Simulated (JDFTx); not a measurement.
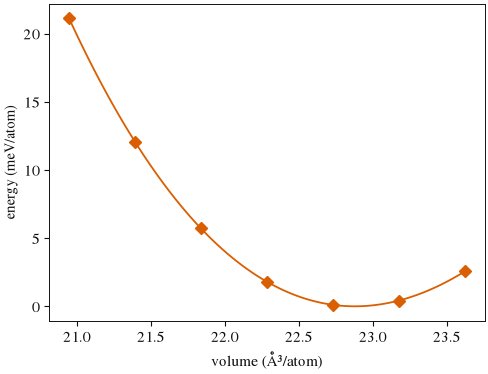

The plot gives the computed energy against volume for Mg, space group Im-3m (No. 229).

The given structure:
```
CELL_PARAMETERS angstrom
-1.77276 1.77276 1.77276
1.77276 -1.77276 1.77276
1.77276 1.77276 -1.77276
ATOMIC_POSITIONS crystal
Mg 0.00000 0.00000 0.00000
```

Calculation (JDFTx 1.7.0 (patched build)): plane-wave DFT, no spin polarisation; energies at scaled volumes of the given cell, shape and fractions fixed, counted from the fit's minimum, third-order Birch-Murnaghan fit. Level: PBE.

```tsv
setting	value
k mesh	11×11×11
occupations	Fermi–Dirac
smearing width	0.05 eV
potentials	PseudoDojo SR PBE 0.5 standard
wave cutoff	1143 eV
density cutoff	4572 eV
```

Q: Give the fitted equation-of-state parameters.

A: A third-order Birch–Murnaghan fit gives V0 = 22.88 Å³/atom, B0 = 35.8 GPa and B′ = 4.0.
